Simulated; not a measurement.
# Phonon branches of TaC

TaC (space group Fm3̄m, No. 225), with a = 4.440 Å. The plot shows phonons computed with PBEsol by linear response on a 4 × 4 × 4 mesh of wavevectors (a plane-wave cutoff of 420 eV and 16 × 16 × 16 k-points), at the computed lattice constants. The density of states beside it is slightly smoothed.

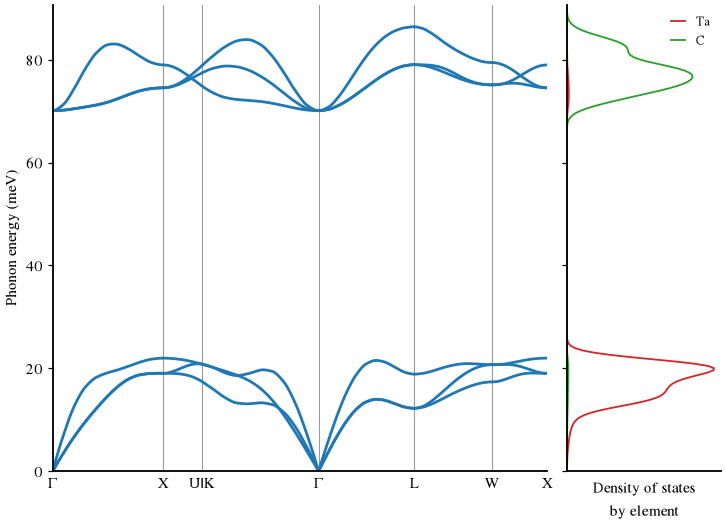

With two atoms in the primitive cell there are six branches, three of them acoustic. Between 22.0 and 70.1 meV there are no modes; this gap parts the acoustic from the optical branches. Under the gap Ta carries nearly 100 % of the kinetic energy, over it C carries nearly 100 %. Half of the modes lie below 21.9 meV. The zero-point energy comes to 71 meV per atom.

The run (DFPT phonons, PBEsol, TaC, 2 atoms, k-mesh 16×16×16, cutoff 420 eV, q-mesh 4×4×4) took 3.6 min on 4 threads of Arm Neoverse V2, shared host.
